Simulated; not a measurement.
# AlSnSiNH6O: molecular dynamics (part 1 of 2)

- system: AlSnSiNH6O, SMILES [OH][Al]1[SiH2][NH][SnH2]1
- method: RKS revPBE/def2-SVP

The geometry comes from this level: PBE0-D4/def2-TZVP. Figures and captions count atoms from 1; the log counts them from 0 in places.

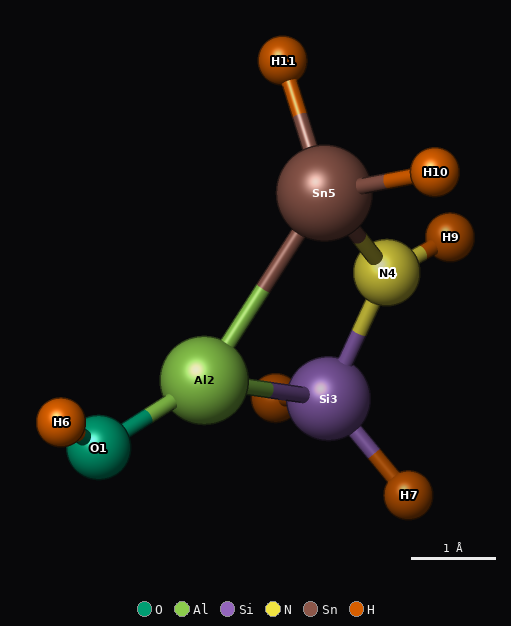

**Figure 1.** The structure as given in the input (ball-and-stick view, seen at a tilt; atoms are numbered from 1 in the order of the input). Sticks mark near contacts.

## Input file
```yaml
crystal:
  periodic: [false, false, false]
  atoms:
    - {symbol: O, position_ang: [-0.684349, 2.878798, 1.100309]}
    - {symbol: Al, position_ang: [-0.313526, 1.322021, 0.561063]}
    - {symbol: Si, position_ang: [0.170898, -0.922073, 1.398948]}
    - {symbol: N, position_ang: [0.332063, -1.404739, -0.248217]}
    - {symbol: Sn, position_ang: [0.054608, 0.018715, -1.734778]}
    - {symbol: H, position_ang: [-0.840958, 3.643058, 0.548627]}
    - {symbol: H, position_ang: [1.405851, -1.098537, 2.224750]}
    - {symbol: H, position_ang: [-0.912952, -1.626112, 2.152467]}
    - {symbol: H, position_ang: [0.556813, -2.358439, -0.496291]}
    - {symbol: H, position_ang: [1.478650, 0.047922, -2.701548]}
    - {symbol: H, position_ang: [-1.181898, -0.557513, -2.784732]}
basis:
  gaussian: {orbitals: def2-SVP}
hamiltonian: {xc: {name: revPBE}}
md: {timestep: 0.5 fs, n_steps: 30, ensemble: nve, temperature: 300, initial_velocities: maxwell_boltzmann, seed: 798}
```

Run as:
```bash
dft run in.yaml --threads 4 --pin off --events-out ev --progress --plain --max-ram 10444MiB
```

## What the program printed
```
Functional definition: revPBE
  name "revPBE"
  cite "Zhang & Yang, Phys. Rev. Lett. 80, 890 (1998) doi:10.1103/PhysRevLett.80.890"
  cite "Perdew, Burke & Ernzerhof, Phys. Rev. Lett. 77, 3865 (1996) doi:10.1103/PhysRevLett.77.3865"
  parameter kappa = 1.245
  parameter beta = 0.06672455060314922
  exchange = pbe_x(kappa = kappa, mu = beta*pi^2/3)
  correlation = pbe_c(beta = beta)
1343 factors; their error is unknown
mean field evaluation 1: about -23916.0627 eV, gradient 8.7e1 eV
mean field evaluation 2: about -23794.7242 eV, gradient 2.1e2 eV
mean field evaluation 4: about -23930.7832 eV, gradient 1.7e1 eV
mean field evaluation 8: about -23931.6950 eV, gradient 1.5e-1 eV
mean field evaluation 16: about -23931.6303 eV, gradient 6.0e-4 eV
mean field -23931.63031406 eV, -879.4711926000 hartree, gradient 3.0e-5 eV, S^2 0.000000; 0 other end points of the search recorded, 0 dependent functions left out
the calculation of the forces begins
reference -23931.63037675 eV, -879.4711949037 hartree; 35, 35 occupied and 85, 85 virtual orbitals, 1343 factors
md step     0: t =     0.00 fs  T =   300.0 K  F+E_penalty+E_count = -23931.63031406 eV  E_kin = 0.349002 eV  conserved = -23931.28131206 eV  (28 SCF iters)
these checks for a lower state are left out or cut short: starts, cluster_reference, orbital_swaps, neighbouring_geometries, increment
1343 factors; their error is unknown
mean field -23931.63887554 eV, -879.4715072286 hartree, gradient 1.7e-5 eV, S^2 0.000000; 0 other end points of the search recorded, 0 dependent functions left out
the calculation of the forces begins
reference -23931.63893827 eV, -879.4715095339 hartree; 35, 35 occupied and 85, 85 virtual orbitals, 1343 factors
md step     1: t =     0.50 fs  T =   307.2 K  F+E_penalty+E_count = -23931.63887554 eV  E_kin = 0.357387 eV  conserved = -23931.28148816 eV  (31 SCF iters)
[... from here on the SCF iterations and repeated set-up lines of each step are left out, up to the last step ...]
md step     2: t =     1.00 fs  T =   311.2 K  F+E_penalty+E_count = -23931.64363600 eV  E_kin = 0.362029 eV  conserved = -23931.28160747 eV  (30 SCF iters)
md step     3: t =     1.50 fs  T =   310.4 K  F+E_penalty+E_count = -23931.64277250 eV  E_kin = 0.361154 eV  conserved = -23931.28161861 eV  (30 SCF iters)
md step     4: t =     2.00 fs  T =   304.8 K  F+E_penalty+E_count = -23931.63612367 eV  E_kin = 0.354599 eV  conserved = -23931.28152486 eV  (30 SCF iters)
md step     5: t =     2.50 fs  T =   295.5 K  F+E_penalty+E_count = -23931.62516712 eV  E_kin = 0.343797 eV  conserved = -23931.28137054 eV  (30 SCF iters)
md step     6: t =     3.00 fs  T =   284.6 K  F+E_penalty+E_count = -23931.61233111 eV  E_kin = 0.331113 eV  conserved = -23931.28121794 eV  (31 SCF iters)
md step     7: t =     3.50 fs  T =   274.1 K  F+E_penalty+E_count = -23931.60002794 eV  E_kin = 0.318907 eV  conserved = -23931.28112055 eV  (30 SCF iters)
md step     8: t =     4.00 fs  T =   265.4 K  F+E_penalty+E_count = -23931.58980304 eV  E_kin = 0.308695 eV  conserved = -23931.28110839 eV  (31 SCF iters)
md step     9: t =     4.50 fs  T =   258.4 K  F+E_penalty+E_count = -23931.58184755 eV  E_kin = 0.300665 eV  conserved = -23931.28118286 eV  (30 SCF iters)
md step    10: t =     5.00 fs  T =   252.4 K  F+E_penalty+E_count = -23931.57498207 eV  E_kin = 0.293667 eV  conserved = -23931.28131485 eV  (30 SCF iters)
md step    11: t =     5.50 fs  T =   245.6 K  F+E_penalty+E_count = -23931.56712712 eV  E_kin = 0.285675 eV  conserved = -23931.28145163 eV  (30 SCF iters)
md step    12: t =     6.00 fs  T =   236.1 K  F+E_penalty+E_count = -23931.55616367 eV  E_kin = 0.274638 eV  conserved = -23931.28152594 eV  (30 SCF iters)
md step    13: t =     6.50 fs  T =   223.1 K  F+E_penalty+E_count = -23931.54097551 eV  E_kin = 0.259491 eV  conserved = -23931.28148451 eV  (31 SCF iters)
md step    14: t =     7.00 fs  T =   207.1 K  F+E_penalty+E_count = -23931.52226840 eV  E_kin = 0.240952 eV  conserved = -23931.28131608 eV  (30 SCF iters)
md step    15: t =     7.50 fs  T =   190.5 K  F+E_penalty+E_count = -23931.50270439 eV  E_kin = 0.221630 eV  conserved = -23931.28107391 eV  (30 SCF iters)
md step    16: t =     8.00 fs  T =   176.4 K  F+E_penalty+E_count = -23931.48605060 eV  E_kin = 0.205189 eV  conserved = -23931.28086205 eV  (30 SCF iters)
md step    17: t =     8.50 fs  T =   167.4 K  F+E_penalty+E_count = -23931.47557220 eV  E_kin = 0.194789 eV  conserved = -23931.28078367 eV  (30 SCF iters)
md step    18: t =     9.00 fs  T =   164.7 K  F+E_penalty+E_count = -23931.47247579 eV  E_kin = 0.191600 eV  conserved = -23931.28087544 eV  (30 SCF iters)
md step    19: t =     9.50 fs  T =   167.0 K  F+E_penalty+E_count = -23931.47535292 eV  E_kin = 0.194269 eV  conserved = -23931.28108425 eV  (31 SCF iters)
md step    20: t =    10.00 fs  T =   171.6 K  F+E_penalty+E_count = -23931.48097613 eV  E_kin = 0.199672 eV  conserved = -23931.28130428 eV  (30 SCF iters)
md step    21: t =    10.50 fs  T =   175.8 K  F+E_penalty+E_count = -23931.48591483 eV  E_kin = 0.204475 eV  conserved = -23931.28143969 eV  (30 SCF iters)
md step    22: t =    11.00 fs  T =   177.6 K  F+E_penalty+E_count = -23931.48800839 eV  E_kin = 0.206556 eV  conserved = -23931.28145272 eV  (30 SCF iters)
md step    23: t =    11.50 fs  T =   176.8 K  F+E_penalty+E_count = -23931.48698916 eV  E_kin = 0.205624 eV  conserved = -23931.28136526 eV  (30 SCF iters)
md step    24: t =    12.00 fs  T =   174.5 K  F+E_penalty+E_count = -23931.48418001 eV  E_kin = 0.202946 eV  conserved = -23931.28123363 eV  (31 SCF iters)
md step    25: t =    12.50 fs  T =   172.4 K  F+E_penalty+E_count = -23931.48163198 eV  E_kin = 0.200514 eV  conserved = -23931.28111796 eV  (30 SCF iters)
md step    26: t =    13.00 fs  T =   172.0 K  F+E_penalty+E_count = -23931.48117145 eV  E_kin = 0.200109 eV  conserved = -23931.28106242 eV  (30 SCF iters)
md step    27: t =    13.50 fs  T =   174.2 K  F+E_penalty+E_count = -23931.48369193 eV  E_kin = 0.202607 eV  conserved = -23931.28108448 eV  (30 SCF iters)
md step    28: t =    14.00 fs  T =   178.5 K  F+E_penalty+E_count = -23931.48885974 eV  E_kin = 0.207685 eV  conserved = -23931.28117494 eV  (30 SCF iters)
md step    29: t =    14.50 fs  T =   183.9 K  F+E_penalty+E_count = -23931.49526104 eV  E_kin = 0.213961 eV  conserved = -23931.28130007 eV  (30 SCF iters)
these checks for a lower state are left out or cut short: starts, cluster_reference, orbital_swaps, neighbouring_geometries, increment
1343 factors; their error is unknown
mean field -23931.50093675 eV, -879.4664380716 hartree, gradient 2.1e-5 eV, S^2 0.000000; 0 other end points of the search recorded, 0 dependent functions left out
the calculation of the forces begins
reference -23931.50099938 eV, -879.4664403732 hartree; 35, 35 occupied and 85, 85 virtual orbitals, 1343 factors
1343 factors; their error is unknown
mean field evaluation 256: about -23929.5579 eV, gradient 2.2e1 eV
mean field -23931.50093675 eV, -879.4664380716 hartree, gradient 2.0e-5 eV, S^2 0.000000; 1 other end points of the search recorded, 0 dependent functions left out
the calculation of the forces begins
reference -23931.50099938 eV, -879.4664403732 hartree; 35, 35 occupied and 85, 85 virtual orbitals, 1343 factors
md step    30: t =    15.00 fs  T =   188.7 K  F+E_penalty+E_count = -23931.50093675 eV  E_kin = 0.219526 eV  conserved = -23931.28141069 eV  (30 SCF iters)
```

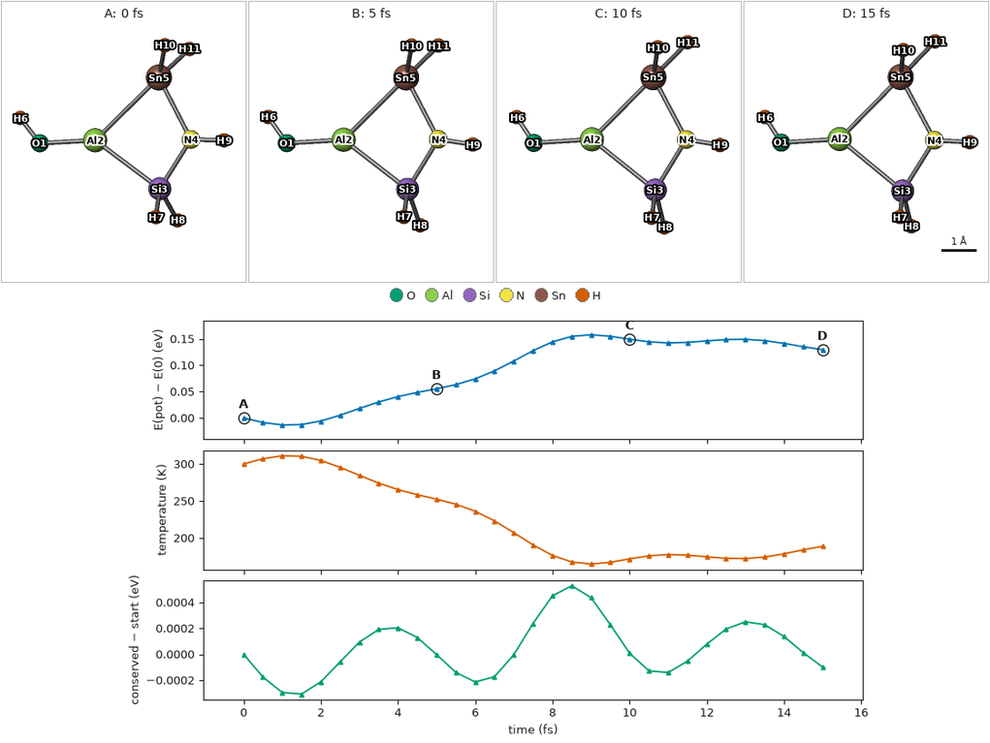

**Figure 2.** Frames of the molecular dynamics (ball-and-stick, seen at a tilt) above the curves, on which the letters mark them. The trajectory kept here has 31 frames over 15 fs. The temperature starts at 300 K, ranges from 165 to 311 K and averages 176 K over the second half. The potential energy ends 0.129 eV above its first value. The conserved quantity stays within 0.00084 eV. After an unweighted best fit of the last frame on the first, the root-mean-square displacement is 0.16 Å, and H8 has moved furthest (0.30 Å).

```
Total energy: -23931.50099938 eV, -879.4664403732 hartree
Atom 0 at    -0.683381     2.910215     1.087763 Å, force     0.149766    -1.019081    -0.389724 eV/Å
Atom 1 at    -0.284590     1.270869     0.509328 Å, force    -0.389597     1.437511     1.070286 eV/Å
Atom 2 at     0.163365    -0.951890     1.461745 Å, force     0.762927     0.631652    -0.553628 eV/Å
Atom 3 at     0.370039    -1.446271    -0.230717 Å, force    -0.461324    -0.773392     0.286360 eV/Å
Atom 4 at     0.044726     0.037847    -1.739567 Å, force    -0.136735    -0.553632    -0.539370 eV/Å
Atom 5 at    -1.048020     3.595937     0.500517 Å, force     0.088169    -0.033249     0.017531 eV/Å
Atom 6 at     1.451493    -1.143956     2.215762 Å, force     0.091044    -0.006438     0.196530 eV/Å
Atom 7 at    -0.889826    -1.438360     2.392594 Å, force    -0.485288    -0.452874     0.033425 eV/Å
Atom 8 at     0.460855    -2.460654    -0.463440 Å, force    -0.005170     0.643161     0.016013 eV/Å
Atom 9 at     1.559876     0.118698    -2.526986 Å, force     0.494718     0.095554    -0.293226 eV/Å
Atom 10 at    -0.972771    -0.595925    -3.020060 Å, force    -0.108511     0.030785     0.155804 eV/Å
Dipole moment:    -0.226415     0.222147    -0.252241 e Å
```

## Trajectory as extended XYZ (Å, eV, eV/Å), 31 frames, from step=0 to step=30
```
11
Properties=species:S:1:pos:R:3:forces:R:3 step=0 time_fs=0.0 energy=-23931.63031 temperature=300.0
O    -0.6843    2.8788    1.1003   -0.0845   0.2740   0.7098
Al   -0.3135    1.3220    0.5611    0.1617  -0.6812  -0.2176
Si    0.1709   -0.9221    1.3989   -0.0836   0.2823   0.6216
N     0.3321   -1.4047   -0.2482    0.0297  -0.1054  -0.1844
Sn    0.0546    0.0187   -1.7348   -0.1137   0.5486  -0.3586
H    -0.8410    3.6431    0.5486   -0.1406   0.6708  -0.3851
H     1.4059   -1.0985    2.2247    0.2950  -0.0339   0.2380
H    -0.9130   -1.6261    2.1525   -0.2649  -0.1613   0.2206
H     0.5568   -2.3584   -0.4963    0.1624  -0.6883  -0.1853
H     1.4787    0.0479   -2.7015    0.3071   0.0126  -0.2206
H    -1.1819   -0.5575   -2.7847   -0.2687  -0.1183  -0.2385
11
Properties=species:S:1:pos:R:3:forces:R:3 step=1 time_fs=0.5 energy=-23931.63888 temperature=307.2
O    -0.6842    2.8799    1.1001   -0.0850   0.2941   0.5939
Al   -0.3124    1.3198    0.5588    0.1366  -0.5678  -0.1513
Si    0.1706   -0.9237    1.4000   -0.1521   0.3466   0.6052
N     0.3335   -1.4033   -0.2483    0.0716  -0.4440  -0.1923
Sn    0.0542    0.0193   -1.7346   -0.0067   0.5380  -0.4342
H    -0.8494    3.6429    0.5445   -0.1173   0.5482  -0.3064
H     1.4027   -1.0991    2.2206    0.3750  -0.0461   0.2837
H    -0.9116   -1.6151    2.1706   -0.2569  -0.1669   0.1714
H     0.5530   -2.3688   -0.4837    0.0958  -0.3879  -0.1566
H     1.4886    0.0493   -2.6998    0.2283   0.0147  -0.1640
H    -1.1715   -0.5581   -2.7932   -0.2893  -0.1289  -0.2494
11
Properties=species:S:1:pos:R:3:forces:R:3 step=2 time_fs=1.0 energy=-23931.64364 temperature=311.2
O    -0.6841    2.8810    1.1000   -0.1029   0.3790   0.4307
Al   -0.3113    1.3174    0.5565    0.1109  -0.4522  -0.0854
Si    0.1703   -0.9254    1.4011   -0.2185   0.3991   0.6045
N     0.3350   -1.4019   -0.2485    0.1169  -0.8174  -0.1980
Sn    0.0538    0.0199   -1.7345    0.0951   0.5230  -0.5205
H    -0.8581    3.6441    0.5397   -0.0763   0.3594  -0.1797
H     1.4004   -1.0997    2.2171    0.4400  -0.0566   0.3193
H    -0.9108   -1.6045    2.1892   -0.2358  -0.1647   0.1133
H     0.5494   -2.3800   -0.4714    0.0259  -0.0511  -0.1268
H     1.4991    0.0508   -2.6985    0.1444   0.0164  -0.1052
H    -1.1619   -0.5591   -2.8023   -0.2996  -0.1349  -0.2523
11
Properties=species:S:1:pos:R:3:forces:R:3 step=3 time_fs=1.5 energy=-23931.64277 temperature=310.4
O    -0.6840    2.8822    1.1000   -0.1330   0.4984   0.2408
Al   -0.3102    1.3151    0.5542    0.0846  -0.3349  -0.0195
Si    0.1700   -0.9270    1.4023   -0.2773   0.4408   0.6197
N     0.3364   -1.4007   -0.2486    0.1564  -1.1841  -0.1919
Sn    0.0533    0.0205   -1.7343    0.1886   0.5032  -0.6151
H    -0.8670    3.6462    0.5344   -0.0227   0.1350  -0.0258
H     1.3992   -1.1005    2.2144    0.4862  -0.0649   0.3424
H    -0.9106   -1.5943    2.2081   -0.2034  -0.1562   0.0475
H     0.5459   -2.3914   -0.4595   -0.0378   0.2810  -0.1055
H     1.5100    0.0523   -2.6974    0.0583   0.0177  -0.0462
H    -1.1529   -0.5603   -2.8120   -0.2997  -0.1359  -0.2464
11
Properties=species:S:1:pos:R:3:forces:R:3 step=4 time_fs=2.0 energy=-23931.63612 temperature=304.8
O    -0.6840    2.8834    1.1000   -0.1683   0.6199   0.0464
Al   -0.3091    1.3127    0.5519    0.0576  -0.2161   0.0466
Si    0.1697   -0.9285    1.4036   -0.3235   0.4729   0.6500
N     0.3379   -1.3997   -0.2488    0.1836  -1.5106  -0.1682
Sn    0.0529    0.0211   -1.7342    0.2716   0.4782  -0.7158
H    -0.8760    3.6486    0.5291    0.0365  -0.0927   0.1326
H     1.3991   -1.1014    2.2125    0.5107  -0.0704   0.3516
H    -0.9109   -1.5845    2.2270   -0.1620  -0.1431  -0.0242
H     0.5423   -2.4021   -0.4478   -0.0891   0.5753  -0.0986
H     1.5210    0.0538   -2.6964   -0.0272   0.0187   0.0111
H    -1.1447   -0.5619   -2.8222   -0.2899  -0.1320  -0.2315
11
Properties=species:S:1:pos:R:3:forces:R:3 step=5 time_fs=2.5 energy=-23931.62517 temperature=295.5
O    -0.6839    2.8848    1.1000   -0.2016   0.7157  -0.1328
Al   -0.3080    1.3103    0.5496    0.0301  -0.0960   0.1133
Si    0.1694   -0.9301    1.4048   -0.3531   0.4970   0.6938
N     0.3395   -1.3989   -0.2491    0.1950  -1.7728  -0.1250
Sn    0.0525    0.0217   -1.7340    0.3426   0.4477  -0.8200
H    -0.8849    3.6507    0.5241    0.0941  -0.2954   0.2753
H     1.4003   -1.1025    2.2114    0.5120  -0.0731   0.3461
H    -0.9116   -1.5750    2.2460   -0.1143  -0.1273  -0.0998
H     0.5385   -2.4114   -0.4364   -0.1242   0.8080  -0.1082
H     1.5319    0.0554   -2.6954   -0.1097   0.0195   0.0652
H    -1.1372   -0.5638   -2.8330   -0.2709  -0.1234  -0.2081
11
Properties=species:S:1:pos:R:3:forces:R:3 step=6 time_fs=3.0 energy=-23931.61233 temperature=284.6
O    -0.6839    2.8863    1.1000   -0.2263   0.7649  -0.2813
Al   -0.3068    1.3079    0.5473    0.0021   0.0249   0.1810
Si    0.1690   -0.9315    1.4062   -0.3632   0.5151   0.7484
N     0.3411   -1.3984   -0.2493    0.1891  -1.9555  -0.0631
Sn    0.0521    0.0224   -1.7339    0.4011   0.4118  -0.9251
H    -0.8935    3.6522    0.5197    0.1434  -0.4522   0.3866
H     1.4027   -1.1037    2.2112    0.4900  -0.0728   0.3262
H    -0.9125   -1.5659    2.2646   -0.0632  -0.1105  -0.1770
H     0.5344   -2.4188   -0.4252   -0.1418   0.9644  -0.1343
H     1.5426    0.0570   -2.6943   -0.1872   0.0202   0.1151
H    -1.1303   -0.5660   -2.8444   -0.2440  -0.1103  -0.1765
11
Properties=species:S:1:pos:R:3:forces:R:3 step=7 time_fs=3.5 energy=-23931.60003 temperature=274.1
O    -0.6839    2.8878    1.1000   -0.2372   0.7545  -0.3889
Al   -0.3057    1.3055    0.5450   -0.0263   0.1463   0.2498
Si    0.1686   -0.9330    1.4076   -0.3528   0.5288   0.8105
N     0.3427   -1.3983   -0.2496    0.1660  -2.0505   0.0152
Sn    0.0517    0.0230   -1.7339    0.4470   0.3708  -1.0288
H    -0.9019    3.6526    0.5163    0.1792  -0.5497   0.4561
H     1.4063   -1.1052    2.2117    0.4463  -0.0696   0.2931
H    -0.9136   -1.5570    2.2829   -0.0112  -0.0943  -0.2536
H     0.5299   -2.4239   -0.4144   -0.1421   1.0363  -0.1751
H     1.5528    0.0587   -2.6928   -0.2581   0.0209   0.1597
H    -1.1240   -0.5684   -2.8561   -0.2107  -0.0934  -0.1379
11
Properties=species:S:1:pos:R:3:forces:R:3 step=8 time_fs=4.0 energy=-23931.58980 temperature=265.4
O    -0.6840    2.8895    1.0998   -0.2306   0.6781  -0.4497
Al   -0.3046    1.3031    0.5428   -0.0549   0.2673   0.3194
Si    0.1681   -0.9344    1.4091   -0.3221   0.5398   0.8765
N     0.3443   -1.3985   -0.2499    0.1268  -2.0537   0.1066
Sn    0.0513    0.0237   -1.7338    0.4809   0.3251  -1.1285
H    -0.9097    3.6516    0.5139    0.1974  -0.5811   0.4778
H     1.4109   -1.1068    2.2130    0.3835  -0.0639   0.2488
H    -0.9148   -1.5483    2.3005    0.0390  -0.0801  -0.3275
H     0.5251   -2.4265   -0.4039   -0.1261   1.0202  -0.2283
H     1.5624    0.0604   -2.6910   -0.3213   0.0215   0.1985
H    -1.1182   -0.5711   -2.8682   -0.1725  -0.0734  -0.0936
11
Properties=species:S:1:pos:R:3:forces:R:3 step=9 time_fs=4.5 energy=-23931.58185 temperature=258.4
O    -0.6840    2.8913    1.0997   -0.2042   0.5354  -0.4618
Al   -0.3034    1.3007    0.5406   -0.0834   0.3872   0.3894
Si    0.1677   -0.9357    1.4106   -0.2727   0.5494   0.9424
N     0.3459   -1.3991   -0.2501    0.0729  -1.9649   0.2078
Sn    0.0509    0.0243   -1.7337    0.5035   0.2753  -1.2223
H    -0.9171    3.6493    0.5127    0.1957  -0.5452   0.4500
H     1.4164   -1.1085    2.2148    0.3054  -0.0560   0.1959
H    -0.9158   -1.5398    2.3174    0.0853  -0.0687  -0.3965
H     0.5200   -2.4267   -0.3940   -0.0955   0.9162  -0.2911
H     1.5713    0.0621   -2.6887   -0.3757   0.0223   0.2310
H    -1.1128   -0.5740   -2.8805   -0.1313  -0.0511  -0.0448
```

The run behind this (11 atoms in its input) took 43 s (wall time) on 4 threads of Arm Neoverse V1. The host was shared with other jobs. The program was a development build.
